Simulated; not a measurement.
## Al2Ru: 7 runs along one coordinate

System: Al2Ru (3 atoms in the cell).
Method: Kohn-Sham DFT of a periodic cell, LDA, all-electron LAPW, scalar-relativistic, no spin polarisation.

The 7 runs differ only in the geometry, by an even scaling of the cell at fixed fractional positions. The structure derives from a Materials Project entry.

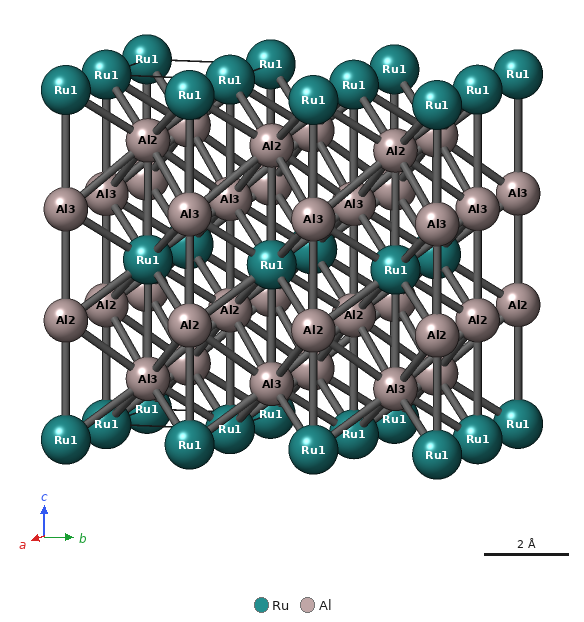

Figure 1. The structure of run 4 (ball-and-stick view of the cell 2 times as large as that of the calculation, set on its symmetry axes, repeated 2 × 3 × 1, seen slightly off an axis; atoms are numbered from 1 in the order of the input). An atom can appear more than once, as a periodic image.

## Input of run 4
```yaml
crystal:
  lattice:
    - [-1.56042162, 1.56042162, 4.22180559]
    - [1.56042162, -1.56042162, 4.22180559]
    - [1.56042162, 1.56042162, -4.22180559]
  atoms:
    - { symbol: Ru, position: [0.0, 0.0, 0.0] }
    - { symbol: Al, position: [0.34079781, 0.34079781, 0.0] }
    - { symbol: Al, position: [0.65920219, 0.65920219, 0.0] }
kpoints:
  mp_grid: { grid: [12, 12, 12] }
scf:
  occupations: { method: fermi_dirac, width: 0.05 }
hamiltonian:
  xc: lda
  pseudopotentials: { kind: all_electron, lapw: { basis_error: 0.002 } }
output:
  forces: true
  stress: true
  eigenvalues: true
```

Command:
```bash
dft run input.yaml --threads 2 --pin off --max-ram 8192MiB --backend cpu --events-out ev --progress --plain --runs-dir out
```

Lattice vectors (Å) and fractional positions of run 4:
```
  -1.560422    1.560422    4.221806
   1.560422   -1.560422    4.221806
   1.560422    1.560422   -4.221806
Ru  0.000000  0.000000  0.000000
Al  0.340798  0.340798 -0.000000
Al  0.659202  0.659202  0.000000
```

Run 3 differs from it as follows:
```diff
-    - [-1.56042162, 1.56042162, 4.22180559]
-    - [1.56042162, -1.56042162, 4.22180559]
-    - [1.56042162, 1.56042162, -4.22180559]
+    - [-1.5499486761, 1.5499486761, 4.1934704705]
+    - [1.5499486761, -1.5499486761, 4.1934704705]
+    - [1.5499486761, 1.5499486761, -4.1934704705]
```

## Results, with one run withheld

| run | volume per atom (Å³) | free energy per atom, from the lowest run given (meV) | pressure (GPa) |
| --- | --- | --- | --- |
| 1 | 12.884 | 8.92 | 7.52 |
| 2 | 13.158 | 0.00 | 3.01 |
| 3 | 13.432 | ? | ? |
| 4 | 13.706 | 3.32 | −4.65 |
| 5 | 13.980 | 14.11 | −7.89 |
| 6 | 14.255 | 30.16 | −10.79 |
| 7 | 14.529 | 50.90 | −13.39 |

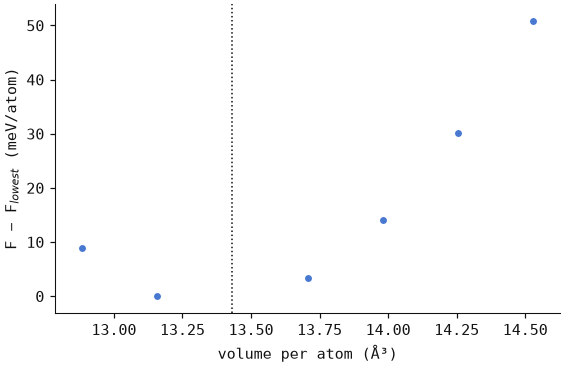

Figure 2. Free energy per atom of the runs given; the dotted line marks run 3.

Fit the runs given and predict run 3.

A cubic polynomial in V^(−2/3) (the Birch–Murnaghan form), fitted to the 6 runs given, misses them by at most 0.02 meV per atom. With x = V^(−2/3) − 0.17439 Å⁻², it reads F = 4.0862 − 3663.8 x + 5.6362e+05 x² + 6.6697e+05 x³ (meV per atom). At run 3 it gives −1.61 meV per atom, and the run itself gives −1.61. The slope of the fit gives a pressure −dF/dV of −1.04 GPa there, and the run prints −1.03 GPa. The fit has its minimum at 13.358 Å³ per atom, where V d²F/dV² gives 192 GPa. Cell shape and fractional positions are held, so this is the stiffness under even scaling; the relaxed bulk modulus wasn't computed.

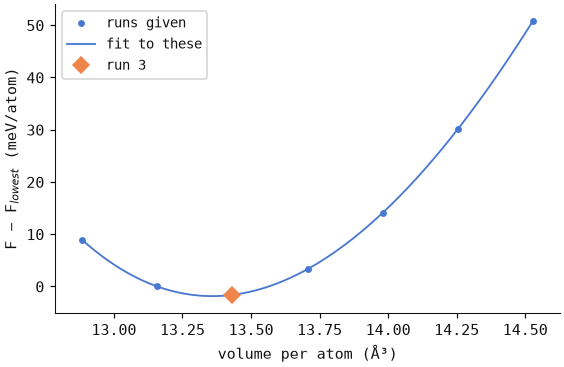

Figure 3. The fit and the withheld run.

## Output, shortened to warnings, some set-up lines, iterations and results (run 3)
```
Basis set: ecut = 226.71062261484005 eV, 311 PW (Γ), FFT grids on a1+a3, a2+a3, a3, exchange–correlation at level 2
Symmetry: 16 space group operations
k-points: 163 of 1728
Initial density: superposition of atomic densities (chi_scale 0.1, normalization cell, long waves kept (reshape's long-wave potential 0.00 eV rms))
[...]
SCF iter   1: F=—  HF=-136343.711238 eV  |F-HF|=—  |Δ(HF+E_count)|=         —  Δρ=3.69e-2  dr2=4.12e-1  ethr=8.56e-4  ⟨swp⟩=2.2  Hψ=31397  notcnv=0
SCF iter   2: F=—  HF=-136344.335075 eV  |F-HF|=—  |Δ(HF+E_count)|=   6.24e-1  Δρ=6.28e-2  dr2=4.05e0  ethr=8.56e-4  ⟨swp⟩=3.0  Hψ=15703  notcnv=0  recentre
SCF iter   3: F=—  HF=-136343.048071 eV  |F-HF|=—  |Δ(HF+E_count)|=    1.29e0  Δρ=1.81e-2  dr2=8.61e-2  ethr=8.56e-4  ⟨swp⟩=3.0  Hψ=14746  notcnv=0
SCF iter   4: F=—  HF=-136342.895871 eV  |F-HF|=—  |Δ(HF+E_count)|=   1.52e-1  Δρ=2.96e-3  dr2=4.57e-3  ethr=9.54e-6  ⟨swp⟩=2.0  Hψ=23669  notcnv=0
SCF iter   5: F=—  HF=-136342.892962 eV  |F-HF|=—  |Δ(HF+E_count)|=         —  Δρ=6.16e-4  dr2=1.01e-4  ethr=9.52e-6  ⟨swp⟩=2.0  Hψ=13243  notcnv=0
SCF iter   6: F=—  HF=-136342.892898 eV  |F-HF|=—  |Δ(HF+E_count)|=   6.35e-5  Δρ=8.74e-5  dr2=1.96e-6  ethr=2.10e-7  ⟨swp⟩=2.0  Hψ=13244  notcnv=0
SCF iter   7: F=—  HF=-136342.892897 eV  |F-HF|=—  |Δ(HF+E_count)|=   1.58e-6  Δρ=2.22e-5  dr2=2.28e-7  ethr=4.09e-9  ⟨swp⟩=2.7  Hψ=13438  notcnv=0
SCF iter   8: F=-136342.892897 eV  HF=-136342.892897 eV  |F-HF|=1.92e-9  |Δ(HF+E_count)|=   4.41e-8  Δρ=2.67e-6  dr2=2.63e-9  ethr=4.75e-10  ⟨swp⟩=2.0  Hψ=13243  notcnv=0
SCF 1 converged in 8 iterations: F = -136342.892897 eV  dr2 = 2.63e-9
SCF converged after 8 iterations
Free energy (F): -136342.892897 eV
Harris-Foulkes:  -136342.892897 eV  (|F-HF|=1.92e-9)
Internal energy: -136342.890703 eV  (E = F + TS)
E sigma→0 (E₀):  -136342.891800 eV
Entropy (-TS):   -0.002194 eV (-0.731 meV/atom)
Fermi energy:    16.483649 eV
--- Per-component energies (eV) ---
  E_band       = -3536.299165
  E_kinetic    = 141230.802437
  E_xc         = -4487.001313
  E_electrostatic = -273086.691826  (all electrons and nuclei)
  E_smearing   = -0.002194  (= −TS)
  E_closure    = 0.000000  (closes the sum)
  E_atoms      = -136321.774944  (free atoms, spherical and without spin; not in F)
  Σ components = -136342.892897   (vs F -136342.892897, Δ=0.00e0)
  Basis errors (estimates in eV, not in F): energy 6.8e-4 per atom: plane waves 5.9e-4 (3.2e-4 summed), levels above the bands 9.7e-51, relativity 3.6e-9, radial functions 8.9e-5, core shells 2.1e-7; eigenvalues (radial functions only) 2.6e-6; not estimated: angular momenta, meshes, grids; target …
--- Forces (eV/Å), atoms counted from 1 ---
  atom   1  Ru    -0.00000000     0.00000000    -0.00000000
  atom   2  Al     0.00000000    -0.00000000     0.06662848
  atom   3  Al     0.00000000    -0.00000000    -0.06662848
  max |Σ_I F_I| component: 1.13e-17 eV/Å
--- Stress (GPa, compression-positive) ---
       -0.691329       0.000000      -0.000000
        0.000000      -0.691329      -0.000000
       -0.000000      -0.000000      -1.708056
  P = ⅓ Tr σ = -1.0302 GPa (-10.302 kbar)
```

Cost: 7 timed runs behind this (LDA single point; inputs of 3 atoms) needed 18 s of wall time each, on 2 threads of Arm Neoverse V2. The hosts were shared, so the times are rough. The program was a development build.
